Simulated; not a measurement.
# Sc: what the fields show

Input file:

```
crystal:
  lattice:
    - [-1.9172054859, 1.9172054859, 1.717603]
    - [1.9172054859, -1.9172054859, 1.717603]
    - [1.9172054859, 1.9172054859, -1.717603]
  atoms:
    - { symbol: Sc, position: [0.0, 0.0, 0.0] }
hamiltonian:
  xc: { exchange: pbesol, correlation: pbesol, exx: { coeff: 0.25 } }
  pseudopotentials: { kind: paw }
kpoints:
  mp_grid: { grid: [5, 5, 5] }
scf:
  occupations: { method: gaussian, width: 0.05 }
output:
  forces: true
  stress: true
  eigenvalues: true
  write_density: true
  write_potential: true
  elf: true
  volumetric_format: npy
```

Launched as:

```sh
dft run input.yaml --threads 2 --pin off --max-ram 5632MiB --backend cpu --events-out ev --progress --plain --runs-dir out
```

Below, planes, directions and counts refer to the conventional cell (a = 3.83 Å, b = 3.83 Å, c = 3.44 Å, α = 90.00°, β = 90.00°, γ = 90.00°).

Space group I4/mmm; a structure from a database of computed crystals, not necessarily the ambient phase.

Method: the program Kohn-Sham DFT of a periodic cell, PBEsol0, built-in PAW.

The density is the valence pseudo-density of a PAW calculation; it isn't the true density close to the nuclei.

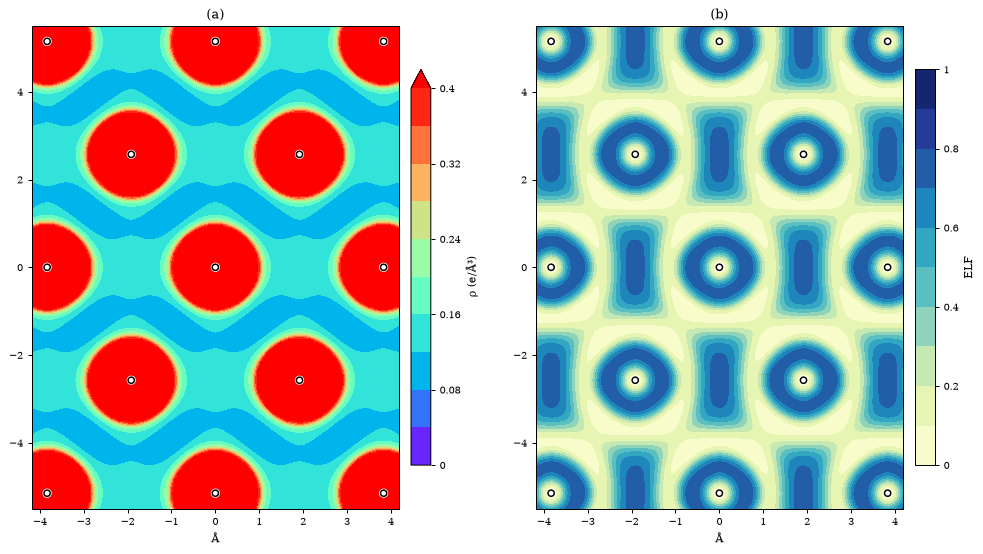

Figure 1. (a) valence charge density (pseudo); (b) ELF on the (101) plane of the conventional cell. Circles mark the nuclei in the plane (Sc).

Q: Describe what can be read from this map.

A:
- The section cuts through Sc sites.
- Sc–Sc (3.21 Å): ρ is about 0.1 e/Å³ halfway; the ELF is about 0.15 at the midpoint; no shared electron pair shows on this line.
- Between the atoms the lowest density in this plane is 0.1 e/Å³.
- The features right at Sc lie inside the PAW spheres, where the map follows smoothed inner orbitals and isn't to be read closely.

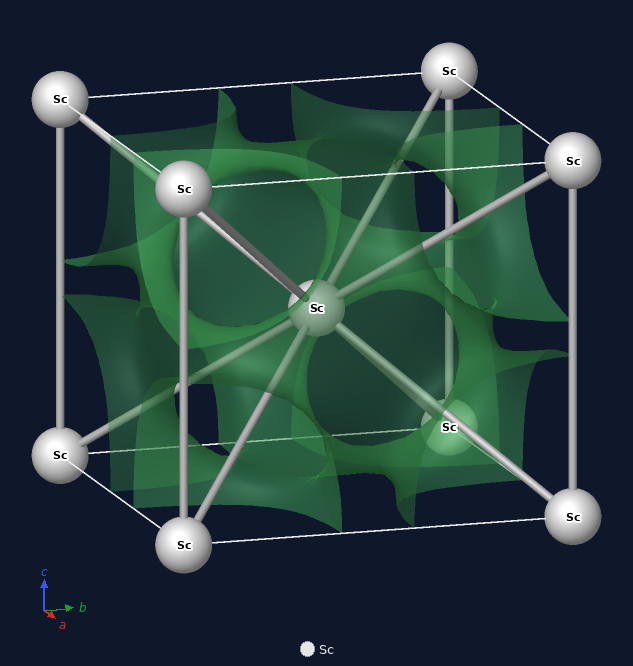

Figure 2. Isosurface of the electron localisation function at 0.55 (green), seen slightly off an axis. Core shells and regions of very low density are left out. Sticks mark near contacts.

Q: Where are the electrons localised?

A: The surface consists of one network that runs through the whole crystal, counted in one cell of 2 atoms. Any copies at cell faces, edges or corners count once. There are no localised bonds or lone pairs at this value.


 Sc–Sc (3.44 Å): the ELF peaks at about 0.65 between the atoms.

Q: Metal or insulator at this level of theory?

A: It is gapless in this calculation (a metal or semimetal).

Run time: the PBEsol0 single point behind this took 14 s on 2 threads of Arm Neoverse V1, with a peak memory of 0.54 GiB. The host was shared, so the time is rough. The program was a development build.
